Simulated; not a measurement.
# Te_O in SnO2 (P4_2/mnm), charge −1, part 2 of 2

Aim: the structure, spin and electronic states of Te_O in SnO2 (P4_2/mnm) with charge −1. The model is a cell of 72 host atoms with 1 O taken out and 1 Te put in.

Plane-wave PAW DFT, r2SCAN; relaxation and single points of a defect supercell at fixed charge in a uniform background.

So far: Starting point; Relaxing the atoms, r2SCAN.

## 2. Relaxing the atoms, r2SCAN (continued)

Level of this step: plane-wave PAW DFT, r2SCAN; relaxation of all atoms of a defect supercell at fixed charge in a uniform background; PAW set soft_1.

Step by step:

| step | energy less that of the first step (eV) | largest force component (eV/Å) |
| --- | --- | --- |
| 1 | 0.0000 | 21.3118 |
| 2 | -8.1107 | 7.6684 |
| 3 | -12.3496 | 3.2616 |
| 4 | -13.0880 | 0.7926 |
| 5 | -13.3323 | 0.5548 |
| 6 | -13.4807 | 0.4478 |
| 7 | -13.4958 | 0.3387 |
| 8 | -13.5348 | 0.1624 |
| 9 | -13.5455 | 0.0513 |
| 10 | -13.5482 | 0.0627 |
| 11 | -13.5534 | 0.1312 |
| 12 | -13.5797 | 0.4793 |
| 13 | -13.5273 | 0.8283 |
| 14 | -13.6244 | 0.2106 |
| 15 | -13.6279 | 0.0880 |
| 16 | -13.6291 | 0.0310 |
| 17 | -13.6293 | 0.0334 |
| 18 | -13.6294 | 0.0139 |

Relaxation step 13 was tried and not accepted.

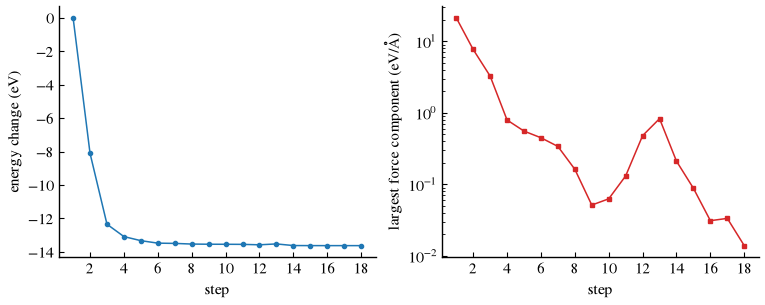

Energy and largest force along the relaxation.

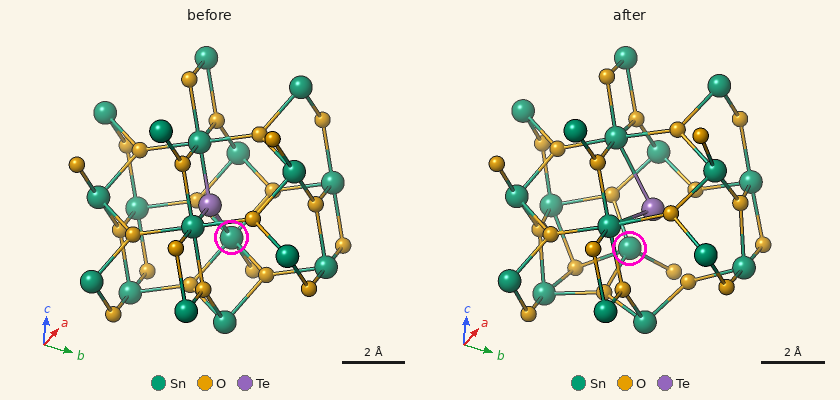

Before and after: the atoms that start within 5 Å of the centre. Sn25, which moves most, is ringed if it is among them.

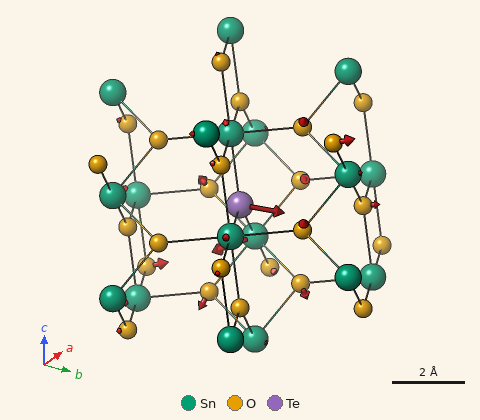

Displacements in the relaxation from the typed sites near the centre, exaggerated, the mean shift taken out; the longest in the cell stands for 1.00 Å.

The atoms that moved most (Å, from the sites as typed, ahead of the random displacement, the mean shift of all atoms taken out):

| atom | dx | dy | dz | length |
| --- | --- | --- | --- | --- |
| Sn25 | -0.962 | -0.275 | -0.002 | 1.001 |
| Te28 | 0.151 | 0.804 | -0.001 | 0.818 |
| O64 | 0.315 | 0.193 | 0.000 | 0.369 |
| O29 | -0.149 | -0.077 | -0.248 | 0.299 |
| O35 | -0.151 | -0.075 | 0.245 | 0.298 |
| O65 | 0.249 | -0.135 | 0.012 | 0.283 |
| O71 | 0.246 | -0.133 | -0.013 | 0.280 |
| O30 | -0.137 | 0.199 | -0.137 | 0.278 |

The largest force component ends at 0.0139 eV/Å, within the tolerance of 0.02 eV/Å. The energy fell by 13.63 eV, counted from the randomly displaced start.

Neighbours of Te28 at the end:

| atom | distance (Å) |
| --- | --- |
| Sn25 | 2.596 |
| O36 | 2.611 |
| O30 | 2.614 |
| Sn62 | 2.629 |
| Sn68 | 2.630 |
| O63 | 2.911 |
| O71 | 2.967 |
| O65 | 2.970 |

## 3. Levels and charges at this geometry

Defect states can disperse in a cell of this size, so the energy is taken again at a 2×2×2 shifted mesh, on the relaxed structure. This run also reports how far each state near the gap is spread, and the spin density at the nuclei.

The sampling is now a 2×2×2 shifted mesh.

Input file qm1_M1.point/input.yaml:

```yaml
crystal:
  checkpoint: "../qm1_M1.relax.run"
  host: checkpoint
total_charge: -1
basis:
  ecutwfc: 500
  xc_grid: 2
hamiltonian:
  xc: r2scan
  pseudopotentials: { kind: paw, paw: { folder: soft_1 } }
kpoints:
  mp_grid: { grid: [2, 2, 2], shift: [0.5, 0.5, 0.5] }
magnetization:
  spin_polarized: true
  initial_magnetization: 1
  spin_locking: { lock_magnetization: hard }
scf:
  occupations: { method: fermi_dirac, width: 0.01 }
  max_iter: 60
output:
  forces: true
  eigenvalues: true
  charged_corrections:
    epsilon: [4.6, 4.6, 4.91]
    static_epsilon: [13.48, 13.48, 10.42]
    defect_position: [0.402971, 0.597029, 0.5]
  eigenstates: { localisation: true }
  populations: true
  efg: {}
  band_densities: [{ bands: [v1, v1] }, { bands: [c1, c1] }]
  write_density: true
  write_potential: true
  volumetric_format: npy
checkpoint:
  read: "../qm1_M1.relax.run"
  write: "../qm1_M1.point.run"
  compress: false
  write_wavefunctions: false
  write_every: 100000
```

Run with:

```
$ dft run input.yaml --threads 4 --pin off --max-ram 15073MiB --backend cpu --events-out ev --progress --plain --runs-dir out
```

Numbers of over 12 decimals in the logs are rounded to 6 here.

Output:

```text
[...]
crystal.checkpoint: the structure is that of <dir>, a `relax` run, at its step 18: its result, under r2scan at a charge of -1 e; 72 atoms read, 0 with a starting moment; crystal.structure_sha256 for this input is
Sn, Te: output.efg is read without spin–orbit coupling, which moves field gradients at and beside such atoms by some per cent and up to a factor of two; PAW files take it under magnetization.noncollinear and magnetization.spin_orbit
[...]
Crystal: 72 atoms, lattice volume = 869.415 Å³
Basis set: ecut = 500 eV, 22119 PW (Γ), exchange–correlation on 144×144×144 points (8 copies of the dense FFT grid, shifted against one another)
Bands: 390, of which v1, the nominal top of the filled ones, is band 318 counted from 1 (317 counted from 0)
Symmetry: 1 space group operations
[...]
k-points: 4 of 8 (time reversal used)
[...]
Stability of the state it starts from, as read at its close in the collinear treatment: not read, because the mixer in use, unlike msr1, does not test its closes by its own steps (another_mixer); its run was given moments
Starting moments: Σ|m| = 1 μB on 72 of 72 sites; this step starts from the density that it was given
[...]
SCF iter   8: F=-178638.667390 eV  HF=-178638.667390 eV  |F-HF|=3.01e-8  |Δ(HF+E_count)|=   2.52e-8  Δρ=1.22e-6 (↑1.13e-6 ↓1.22e-6)  dr2=2.42e-8  dr2_τ=3.51e-10  dr2_m=1.92e-10  M=1.000 μB ∫|m|=1.058 μB  ethr=1.24e-11  ⟨swp⟩=8.0  Hψ=17356  notcnv=0
SCF 1 converged in 8 iterations: F = -178638.667390 eV  dr2 = 2.42e-8
[...]
this state was not tested for a lower state beside it, because the mixer in use, unlike msr1, does not test its closes by its own steps (another_mixer; see scf.mixing.algorithm and scf.lower_state_search)
SCF converged after 8 iterations
Magnetization: 1.0000 μB (318.0000 up, 317.0000 down)
Absolute magnetization: 1.0427 μB (∫|ρ↑−ρ↓|, with the PAW one-centre terms)
[...]
Per-site moments (μB) at R_I (Å): [(0.0056931, 0.838204), (0.00639238, 0.838177), (0.0081279, 0.839367), [... 69 left out ...]
Free energy (F): -178638.667390 eV
[...]
Internal energy: -178638.667390 eV  (E = F + TS)
E sigma→0 (E₀):  -178638.667390 eV
Fermi energy:    12.351511 (↑ 12.998033, ↓ 11.544676) eV
[...]
--- Forces (eV/Å), atoms counted from 1 ---
  atom   1  Sn    -0.00345181     0.00404715    -0.00163027
  atom   2  Sn    -0.00126471     0.00134628    -0.00316599
  [... 9 atoms left out ...]
  atom  12  O     -0.00455613    -0.01202513    -0.00991019
  [... 5 atoms left out ...]
  atom  18  O      0.00311788     0.00468916    -0.01960086
  [... 6 atoms left out ...]
  atom  25  Sn    -0.00674410    -0.01158637     0.00414167
  [... 2 atoms left out ...]
  atom  28  Te     0.00026936     0.01099364     0.00598341
  atom  29  O     -0.00026752     0.01037197     0.01946894
  [... 15 atoms left out ...]
  atom  45  O     -0.00322883    -0.00116852     0.00743836
  [... 16 atoms left out ...]
  atom  62  Sn    -0.00053198    -0.00590917    -0.01403899
  [... 2 atoms left out ...]
  atom  65  O     -0.00734037     0.00132857     0.00527963
  [... 2 atoms left out ...]
  atom  68  Sn     0.01143777     0.00093626     0.01300948
  [... 2 atoms left out ...]
  atom  71  O      0.00117559     0.00023466     0.01952658
  [... 1 atom left out ...]
  max |Σ_I F_I| component: 1.03e-3 eV/Å
--- PAW observables at the nuclei: V_zz in 10²¹ V/m², potentials from the cell's mean, atoms counted from 1 ---
  [... 22 lines on atoms farther from the defect left out ...]
  atom  12  O  V_zz =    -9.978261   η = 0.0706   by run symmetry: allowed
            electrostatic potential = -627.585297 V   contact ρ = 2155.934995 e/Å³   contact ρ_s (e/Å³): all electrons +0.335591, valence +0.333646
  [... 10 lines on atoms farther from the defect left out ...]
  atom  18  O  V_zz =    -9.973207   η = 0.0643   by run symmetry: allowed
[...]
atom  25  Sn V_zz =   +15.930996   η = 0.2231   by run symmetry: allowed
[...]
atom  28  Te V_zz =   -27.821563   η = 0.8407   by run symmetry: allowed
[...]
atom  29  O  V_zz =   -10.265797   η = 0.2387   by run symmetry: allowed
[...]
atom  45  O  V_zz =   -10.105617   η = 0.0227   by run symmetry: allowed
[...]
atom  62  Sn V_zz =   -15.005821   η = 0.1227   by run symmetry: allowed
[...]
atom  65  O  V_zz =    -9.881380   η = 0.2804   by run symmetry: allowed
[...]
atom  68  Sn V_zz =   -14.963684   η = 0.1236   by run symmetry: allowed
[...]
atom  71  O  V_zz =    -9.896221   η = 0.2849   by run symmetry: allowed
[...]
F Makov-Payne    = n/a  (the rows are of the electrons' constant alone; dft place-levels tells what screens the charge)
[...]
--- Band table (eV; the first three rows and the last of 8) ---
[...]
[... further k-points left out ...]
--- Löwdin populations: 72 sites ---
  site symbol       q [e]    m [muB]
     0     Sn     12.1644     0.0199
     1     Sn     12.1591     0.0219
  [... 9 atoms left out ...]
    11      O      6.8749     0.0080
  [... 5 atoms left out ...]
    17      O      6.8749     0.0079
  [... 6 atoms left out ...]
    24     Sn     12.4526     0.0347
  [... 2 atoms left out ...]
    27     Te     15.7022     0.0403
    28      O      6.8670     0.0093
  [... 15 atoms left out ...]
    44      O      6.8697     0.0073
  [... 16 atoms left out ...]
    61     Sn     12.4679     0.0183
  [... 2 atoms left out ...]
    64      O      6.8768     0.0114
  [... 2 atoms left out ...]
    67     Sn     12.4677     0.0183
  [... 2 atoms left out ...]
    70      O      6.8769     0.0114
  [... 1 atom left out ...]
  spilling = 0.005158 (of n_electrons = 635.000000)
--- Band densities, each state counted as filled ---
  window                                       electrons  max residual (eV)  cut levels
  bands: [v1, v1]                    1.000000 + 1.000000             6.5e-5           0
  bands: [c1, c1]                    1.000000 + 1.000000             5.7e-5           0
```

It took 8.2 min on 4 threads of Arm Neoverse V1, shared host; peak memory 8.1 GiB.

Under r2SCAN at a 2×2×2 shifted mesh the largest force component on this structure is 0.03 eV/Å.

States next to the filling edge at the first k-point, on the run's own zero (eigenstates.tsv). The participation number counts the atoms that a state is spread over, of 72; bands count from 0.

| spin | band | energy (eV) | occupation | participation | largest share on | share |
| --- | --- | --- | --- | --- | --- | --- |
| down | 311 | 8.939 | 1.00 | 13.6 | O36 | 0.22 |
| down | 312 | 9.000 | 1.00 | 10.6 | O30 | 0.27 |
| down | 313 | 9.199 | 1.00 | 32.7 | O36 | 0.08 |
| down | 314 | 9.883 | 1.00 | 9.4 | Te28 | 0.25 |
| down | 315 | 10.444 | 1.00 | 8.6 | Te28 | 0.27 |
| down | 316 | 10.721 | 1.00 | 6.7 | Te28 | 0.32 |
| down | 317 | 12.361 | 0.00 | 65.8 | Te28 | 0.03 |
| down | 318 | 13.773 | 0.00 | 44.2 | Sn25 | 0.07 |
| down | 319 | 13.890 | 0.00 | 63.1 | Sn61 | 0.03 |
| down | 320 | 14.043 | 0.00 | 58.9 | Sn25 | 0.03 |
| down | 321 | 14.403 | 0.00 | 29.4 | Sn25 | 0.12 |
| up | 312 | 8.983 | 1.00 | 10.4 | O30 | 0.28 |
| up | 313 | 9.181 | 1.00 | 32.8 | O36 | 0.08 |
| up | 314 | 9.854 | 1.00 | 9.4 | Te28 | 0.25 |
| up | 315 | 10.420 | 1.00 | 8.5 | Te28 | 0.27 |
| up | 316 | 10.685 | 1.00 | 6.7 | Te28 | 0.32 |
| up | 317 | 12.309 | 1.00 | 65.6 | Te28 | 0.03 |
| up | 318 | 13.720 | 0.00 | 43.6 | Sn25 | 0.08 |
| up | 319 | 13.844 | 0.00 | 62.7 | Sn61 | 0.03 |
| up | 320 | 13.996 | 0.00 | 58.6 | Sn32 | 0.03 |
| up | 321 | 14.349 | 0.00 | 29.8 | Sn25 | 0.11 |
| up | 322 | 14.594 | 0.00 | 28.0 | Sn62 | 0.11 |

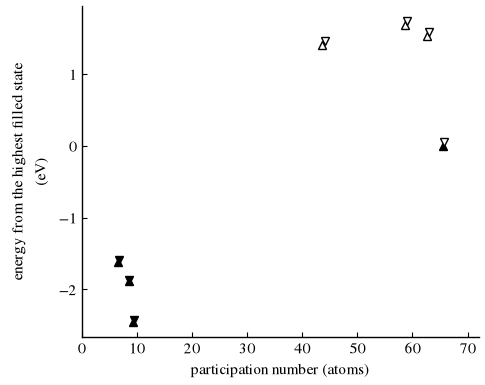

States next to the filling edge at the first k-point: energy against spread. Filled marks are occupied, open marks empty; triangles up and down are the spins.

Under r2SCAN at the first k-point of a 2×2×2 shifted mesh, the highest filled state is spin up, spread over 66 of 72 atoms, and the lowest empty one, 0.05 eV above it, is spin down, spread over 66 of 72 atoms.

Valence electrons by atom (Löwdin), nearest atoms first, with the excess over far atoms of the same element, which can also hold differences between inequivalent host sites (the log counts sites from 0):

| atom | distance from the centre (Å) | electrons | excess |
| --- | --- | --- | --- |
| Te28 | 0.82 | 15.702 | - |
| Sn62 | 2.21 | 12.468 | 0.305 |
| Sn68 | 2.21 | 12.468 | 0.305 |
| O45 | 2.68 | 6.870 | -0.003 |
| Sn25 | 2.69 | 12.453 | 0.290 |
| O12 | 2.94 | 6.875 | 0.002 |
| O18 | 2.95 | 6.875 | 0.002 |
| O71 | 3.10 | 6.877 | 0.004 |

The atoms' spheres hold 0.58 of the 1 μB, none over 0.03 μB.

Isotropic hyperfine couplings from the contact spin densities (Fermi contact term with core polarisation, no dipolar part), the largest:

| atom | isotope | distance from the centre (Å) | contact spin density (e/Å³) | A (MHz) |
| --- | --- | --- | --- | --- |
| Sn61 | 119Sn | 3.69 | 7.93 | -1969.6 |
| Sn26 | 119Sn | 4.36 | 6.57 | -1631.8 |
| Sn32 | 119Sn | 4.36 | 6.56 | -1628.5 |
| Sn25 | 119Sn | 2.69 | 6.04 | -1499.3 |
| Sn7 | 119Sn | 3.61 | 5.89 | -1462.7 |
| Sn8 | 119Sn | 5.73 | 5.65 | -1404.0 |
| Sn14 | 119Sn | 5.73 | 5.65 | -1402.9 |
| Sn55 | 119Sn | 4.85 | 5.08 | -1261.0 |
| Sn67 | 119Sn | 4.85 | 5.07 | -1258.4 |
| Sn37 | 119Sn | 5.69 | 5.04 | -1252.6 |

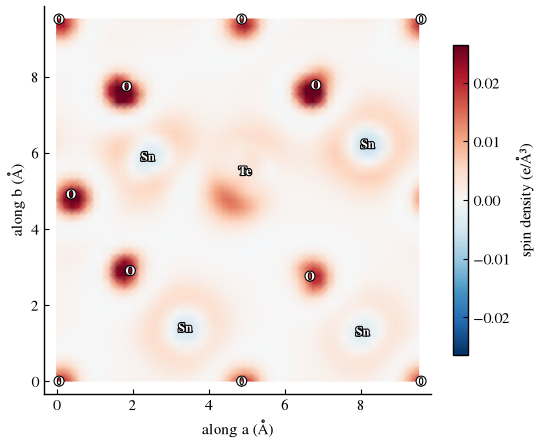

Spin density in the ab plane at fractional z = 0.500, through the centre, with atoms of Sn and O and Te within 0.45 Å of it.

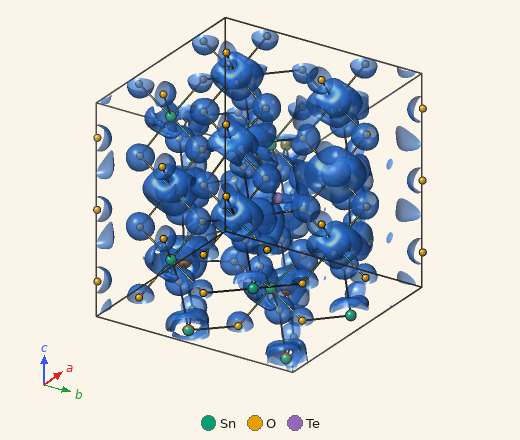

Surfaces of spin density = ±0.0029 e/Å³, which hold about 50 % of the integral of its size. The two colours are the two signs. Bonds to atoms that aren't drawn are left out.

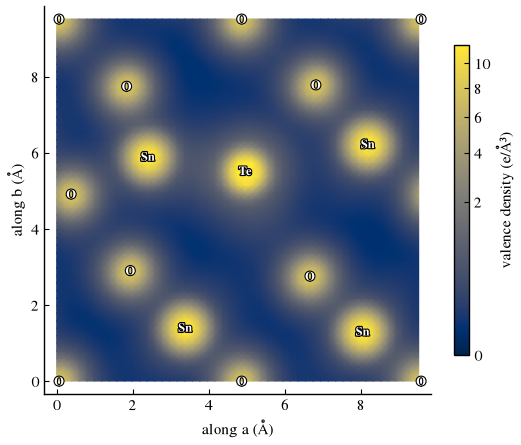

Valence density in the ab plane at fractional z = 0.500, through the centre, with atoms of Sn and O and Te within 0.45 Å of it. It is the smooth field of the valence electrons, not physical close to the nuclei. The colour scale is stretched toward low values.

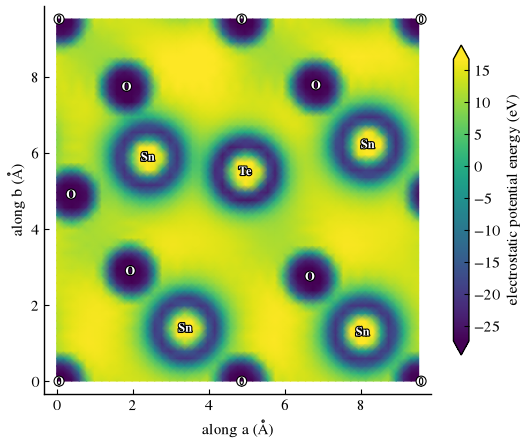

Electrostatic potential energy in the ab plane at fractional z = 0.500, through the centre, with atoms of Sn and O and Te within 0.45 Å of it. With pseudopotentials it is smooth inside the atoms' cores, unlike the true potential.

From the caveats of place-levels on the r2SCAN run of this state at a 2×2×2 shifted mesh, each cut to its opening words:

- charge −1 (1 μB): it parts from the run at its places by a charge that spreads by about 3.6 Å along one vector (1.6 Å or more is wide), by its potential at epsilon [4.6, 4.6, [...]
- charge −1 (1 μB): a band-filling correction moves a carrier to the host's band edge, which changes its energy by -1.274 eV
- charge −1 (1 μB): its alignment with the host at atomic sites is doubtful: the mean over the far sites moves by -0.1176 eV from their farther parts to their nearer, more than [...]
- charge −1 (1 μB): its displacements don't fall off away from the defect: farther atoms stand 0.052 Å off the host's places
- charge −1 (1 μB): flagged: stability check not made

## 4. Outcome

```yaml
charge: −1
total_moment: 1.00 μB, locked in the input
energy_gained_in_the_first_finished_relaxation_of_this_state_as_set_up: 13.63 eV, from the randomly displaced start
largest_displacement_from_the_ideal_sites: 1.00 Å
neighbours_of_te28: Sn 2.60, O 2.61, O 2.61, Sn 2.63, Sn 2.63, O 2.91, O 2.97, O 2.97 Å
move_of_te28_off_its_site: 0.82 Å
highest_filled_state_at_the_first_k_point: spin up, spread over 66 of 72 atoms
lowest_empty_state_at_the_first_k_point: 0.05 eV above it, spin down, spread over 66 of 72 atoms
```

In words: At charge −1 the cell relaxes by 13.63 eV from its start (a figure that depends in part on that start) in its first finished relaxation; after the last one (r2SCAN) atoms stand up to 1.00 Å from the ideal sites; at the first k-point the highest filled state is spread over 66 of 72 atoms and the lowest empty one lies 0.05 eV above it. place-levels (r2SCAN) holds charge −1 at 1 μB, and puts (0/−1) at 1.81 eV (with band filling) above the valence top, with a gap of 1.80 eV. The energy fell by 13.629 eV from the randomly displaced start; against the sites as typed, Sn25 ends farthest off, by 1.00 Å, once the mean shift is taken out. Te28 ends 0.82 Å from where it was put, so the defect's name tells the start alone. Against a neutral run at the same places, place-levels reads the difference in charge as wide (3.64 Å where it is widest against the cell, wide from 1.65 Å); the carrier so read can be that of either run. Under r2SCAN at a 2×2×2 shifted mesh, the place-levels run that reads this state adds a band-filling term of -1.27 eV, which it does where it finds carriers beyond a band edge of the host. Under r2SCAN the spin or a carrier reads as spread out; as far as it is, those hyperfine couplings shrink as the cell grows and aren't those of a centre alone. Limits: r2SCAN makes the gap too small and tends to spread out bound carriers; spin–orbit coupling, which can matter with heavy atoms, is left out.

[Logs are printed without paths, hosts, clocks, repeated set-up lines and the standing remarks that a program may print on its own settings, such as how far it seeks lower states.]

[Hosts, paths, dates, database ids (printed as entryN), source tags and the programs' standing remarks are cut or masked in the printed files.]

[A defect's name tells the site on which it was built; relaxed atoms can leave that site.]

[For some hosts the program warned that the k-mesh of the response run may be too coarse for force constants and the static dielectric constant; such warnings are not shown here.]
